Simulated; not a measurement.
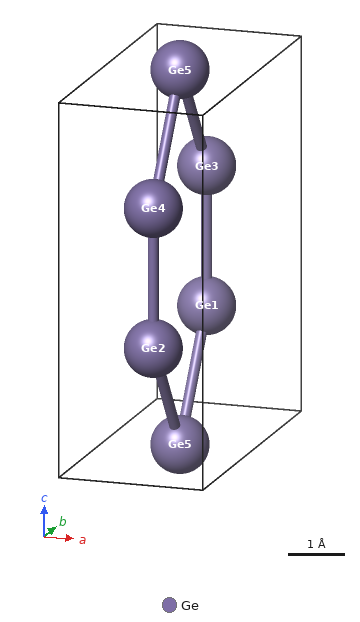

The structure as given in the input (ball-and-stick view of the cell of the calculation, seen slightly off an axis; atoms are numbered from 1 in the order of the input). Near neighbours in the crystal (not all of them lie inside the picture): Ge has 5 Ge at 2.61 to 2.73 Å; Ge has 6 Ge at 2.68 to 2.73 Å.

## Single-point calculation, with input and output: Ge

- system: Ge (Pmmm, 5 atoms in the cell)
- method: DFT, r2SCAN, plane waves, PAW, no spin polarisation

The structure was made by a generator, so it may or may not be a known phase. Figures and captions count atoms from 1; the log counts them from 0 in places.

**The program's output**
```
Engine: dft, aarch64-unknown-linux-gnu
Pseudopotentials: kind: paw
Pseudopotential: Ge, paw, valence charge 14, recommended cutoff 500 eV (meta_gga), Ge.paw
Functional definition: r2SCAN
  parameter k0 = 0.174
  parameter k1 = 0.065
  parameter a1 = 4.9479
  exchange = r2scan_x(k0 = k0, k1 = k1, a1 = a1)
  correlation = r2scan_c
Crystal: 5 atoms, lattice volume = 108.521 Å³
Basis set: ecut = 500 eV, 2753 PW (Γ), exchange–correlation on 80×180×216 points (64 copies of the dense FFT grid, shifted against one another)
Bands: 42, of which v1, the nominal top of the filled ones, is band 35 counted from 1 (34 counted from 0)
Symmetry: 8 space group operations
Space group: Pmmm (ITA 47), of the structure as read, at distance tolerance 4.8e-5 Å
k-points: 45 of 180
Non-local potential: Ge, projectors of the file, l = 0: 2, l = 1: 2, l = 2: 3, l = 3: 1
PAW form: soft (Blöchl's): semilocal exchange-correlation on the pseudo side does not see the compensation charge
PAW frozen core: Ge, regenerated for the run's functional (the file was generated under x = pbe(κ = 0.804, μ = 0.2195149727645171), c = pbe(β = 0.06672455060314922))
PAW one-centre angular grid: Ge, 590 points (default); XC on 160 Gauss nodes
Initial density: superposition of atomic densities (neutral atoms: chi_scale 0, normalization atom), corrected by the library's trained network
Initial wavefunctions: pseudopotential atomic-orbital guess
Functional: x = r2scan, c = r2scan; τ floored in thin density (d = 2e-4 eV/Å³)
SCF iter   1: F=—  HF=-21512.460799 eV  |F-HF|=—  |Δ(HF+E_count)|=         —  Δρ=6.88e-3  dr2=2.20e-2  dr2_τ=4.05e-3  ethr=1.77e-3  ⟨swp⟩=6.1  Hψ=6884  notcnv=0  defer=4
preconditioner: auto → LDOS  [metal: Δε(μ)=0.037 eV  Ē_g=23.093 eV  σ=0.100 eV  W_gap=0.20  n_scr=26 (ndim 8)  ℏωp=29.8 eV  f_vac=0.059  D(μ)=2.08/eV (n_scr^D=10)  β→1.0]
SCF iter   2: F=—  HF=-21512.524822 eV  |F-HF|=—  |Δ(HF+E_count)|=   6.40e-2  Δρ=5.44e-3  dr2=1.75e-2  dr2_τ=2.53e-4  ethr=3.15e-5  ⟨swp⟩=2.0  Hψ=4058  notcnv=0  defer=82
SCF iter   3: F=—  HF=-21512.495851 eV  |F-HF|=—  |Δ(HF+E_count)|=   2.90e-2  Δρ=4.09e-4  dr2=1.87e-4  dr2_τ=2.51e-6  ethr=2.50e-5  ⟨swp⟩=2.0  Hψ=3462  notcnv=0  defer=82
SCF iter   4: F=—  HF=-21512.496020 eV  |F-HF|=—  |Δ(HF+E_count)|=   1.69e-4  Δρ=8.72e-5  dr2=8.97e-6  dr2_τ=1.22e-7  ethr=2.67e-7  ⟨swp⟩=2.8  Hψ=3447  notcnv=0  defer=82
SCF iter   5: F=—  HF=-21512.496027 eV  |F-HF|=—  |Δ(HF+E_count)|=   7.21e-6  Δρ=2.21e-5  dr2=1.13e-6  dr2_τ=1.05e-8  ethr=1.28e-8  ⟨swp⟩=2.0  Hψ=2260  notcnv=0  defer=82
SCF iter   6: F=—  HF=-21512.496027 eV  |F-HF|=—  |Δ(HF+E_count)|=   1.04e-7  Δρ=9.79e-6  dr2=2.64e-7  dr2_τ=2.96e-9  ethr=1.62e-9  ⟨swp⟩=2.0  Hψ=3381  notcnv=0  defer=82
SCF iter   7: F=-21512.496027 eV  HF=-21512.496027 eV  |F-HF|=6.85e-9  |Δ(HF+E_count)|=   6.91e-8  Δρ=2.15e-6  dr2=4.58e-9  dr2_τ=1.15e-10  ethr=1.43e-10  ⟨swp⟩=8.3  Hψ=7270  notcnv=0
SCF 1 converged in 7 iterations: F = -21512.496027 eV  dr2 = 4.58e-9
  greatest PAW one-centre occupation: 0.998 electrons in one spin orbital (limit 2), on the Ge atom at site 4 (counted from 0), in its partial waves of l = 2
```

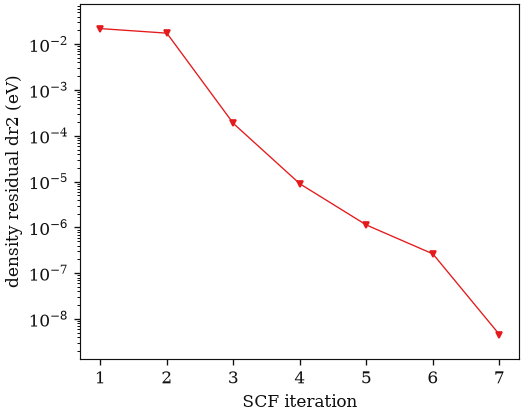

Convergence of the self-consistent field: density residual dr2 against the SCF iteration. The residual falls at every step.

```
SCF converged after 7 iterations
Free energy (F): -21512.496027 eV
Harris-Foulkes:  -21512.496027 eV  (|F-HF|=6.85e-9)
Internal energy: -21512.485685 eV  (E = F + TS)
E sigma→0 (E₀):  -21512.490856 eV
Entropy (-TS):   -0.010342 eV (-2.068 meV/atom)
Fermi energy:    8.740525 eV
--- Per-component energies (eV) ---
  E_band       = -756.485445
  E_kinetic    = 549.452144
  E_local      = -11988.960775  (includes V_loc(G=0)·N_el)
  E_nonlocal   = 2089.442462
  E_hartree    = 5259.839879
  E_xc         = -343.514697
  E_vxc        = -337.466946  (∫ρ·V_xc dr)
  E_paw        = -10159.918827  (= ΣΔE_a)
  E_vpaw       = -1608.114410  (= ΣTr[D̂ρ^β])
  E_aug_tail   = 0.000074  (compensation charges beyond the density's cutoff)
  E_vtau       = 19.484093  (kinetic-family band-sum trace: ∫τ·v_τ [+ j·A + Jᵃ·Aᵃ] dr)
  E_ewald      = -6913.397116
  E_core_change = -5.428829  (= ΣΔE_core)
  E_smearing   = -0.010342  (= −TS)
  E_closure    = 0.000000  (closes the sum)
  Σ components = -21512.496027   (vs F -21512.496027, Δ=0.00e0)
--- Forces (eV/Å), atoms counted from 1 ---
  atom   1  Ge     0.00000000     0.04174535    -0.05336335
  atom   2  Ge    -0.00000000    -0.04174535    -0.05336335
  atom   3  Ge    -0.00000000     0.04174535     0.05336335
  atom   4  Ge    -0.00000000    -0.04174535     0.05336335
  atom   5  Ge     0.00000000     0.00000000     0.00000000
  max |Σ_I F_I| component: 1.39e-17 eV/Å
--- Stress (GPa, compression-positive) ---
       -4.507022       0.000000       0.000000
        0.000000      -1.281926       0.000000
        0.000000       0.000000      -1.254051
  P = ⅓ Tr σ = -2.3477 GPa (-23.477 kbar)
--- Band table (eV; the first three rows and the last of 45) ---
  k-point 0: bands = ["-16.6403", "-16.6021", "-16.5997", "-16.5783", "-16.5690", "-16.5681", "-16.5042", "-16.4915", "-16.4501", "-16.4485", "-16.4383", "-16.4370", "-16.4347", "-16.4339", "-16.4260", "-16.4240", "-16.4173", "-16.4118", "-16.3892", "-16.3707", "-16.3702", "-16.3628", "-16.3583", "-16.3516", "-16.3061", "-4.4446", "-1.9133", "-1.2155", "-0.6913", "1.8511", "3.7629", "4.2949", "5.1530", "6.7554", "9.4382", "12.7178", "12.9189", "13.3440", "14.7908", "14.8953", "15.5339", "16.4700"]
  k-point 1: bands = ["-16.6348", "-16.6069", "-16.6035", "-16.5924", "-16.5668", "-16.5414", "-16.5130", "-16.5003", "-16.4756", "-16.4526", "-16.4360", "-16.4311", "-16.4242", "-16.4226", "-16.4218", "-16.4148", "-16.4143", "-16.4010", "-16.3963", "-16.3742", "-16.3695", "-16.3624", "-16.3570", "-16.3553", "-16.3156", "-4.2804", "-2.7668", "-0.6039", "-0.2006", "1.4952", "3.4094", "4.2680", "5.9851", "6.6026", "9.4506", "10.3000", "13.1652", "14.5414", "14.5977", "15.6976", "15.9041", "16.5614"]
  k-point 2: bands = ["-16.6273", "-16.6153", "-16.6124", "-16.5775", "-16.5752", "-16.5186", "-16.5164", "-16.5149", "-16.4968", "-16.4557", "-16.4310", "-16.4279", "-16.4264", "-16.4238", "-16.4105", "-16.4102", "-16.4046", "-16.3913", "-16.3845", "-16.3752", "-16.3704", "-16.3695", "-16.3685", "-16.3535", "-16.3261", "-3.9657", "-3.4069", "-0.4973", "0.6036", "1.1785", "2.7791", "4.5769", "6.0237", "7.6497", "8.1082", "10.7321", "11.1563", "14.7642", "15.9298", "16.0240", "16.4735", "17.0673"]
  k-point 44: bands = ["-16.5923", "-16.5348", "-16.5328", "-16.5101", "-16.5060", "-16.5050", "-16.4988", "-16.4848", "-16.4823", "-16.4749", "-16.4737", "-16.4495", "-16.4459", "-16.4361", "-16.4300", "-16.4276", "-16.4223", "-16.4189", "-16.4117", "-16.3683", "-16.3462", "-16.3387", "-16.3376", "-16.3171", "-16.2876", "0.1402", "0.5095", "1.3460", "2.4183", "4.5336", "4.8484", "5.5809", "6.3652", "6.4659", "7.2556", "8.7426", "9.0421", "9.3556", "9.8856", "12.2908", "13.0233", "14.4417"]
```

This output came from the following input.

**Input**
```yaml
crystal:
  lattice:
    - [2.7294022089, 0.0, 0.0]
    - [0.0, 5.6845597231, 0.0]
    - [0.0, 0.0, 6.9943971348]
  atoms:
    - { symbol: Ge, position: [0.5, 0.7706405003, 0.3133490932] }
    - { symbol: Ge, position: [0.5, 0.2293594997, 0.3133490932] }
    - { symbol: Ge, position: [0.5, 0.7706405003, 0.6866509068] }
    - { symbol: Ge, position: [0.5, 0.2293594997, 0.6866509068] }
    - { symbol: Ge, position: [0.5, 0.5, 0.0] }
kpoints:
  mp_grid: { grid: [9, 5, 4] }
hamiltonian:
  xc: r2scan
scf:
  occupations: { method: gaussian, width: 0.1 }
output:
  forces: true
  eigenvalues: true
  stress: true
```

Command:
```bash
dft run input.yaml --threads 1 --pin off --max-ram 2560MiB --backend cpu --events-out ev --progress --plain --runs-dir out
```

**Summary**

- outcome: converged
- space group (tolerance 0.01 Å): Pmmm (47)
- electrons treated: 70
- free energy: −21512.4960 eV
- Fermi energy: 8.741 eV
- gap on the k-point mesh: none (metallic)
- pressure: −2.35 GPa
- largest force (length of the vector): 0.068 eV/Å
- hardware: 1 thread of Arm Neoverse V1, 24 GiB of memory available, shared host
- wall time: 29 s
- peak memory: 0.65 GiB

**Remarks**

Settings chosen away from the usual ones: kpoints.mp_grid.grid set to [9, 5, 4] (from [14, 8, 6]); hamiltonian.xc set to r2scan (from pbe); basis.ecutwfc removed. These settings are looser than, or depart from, a standard set-up, so the numbers are not reference values for this system.
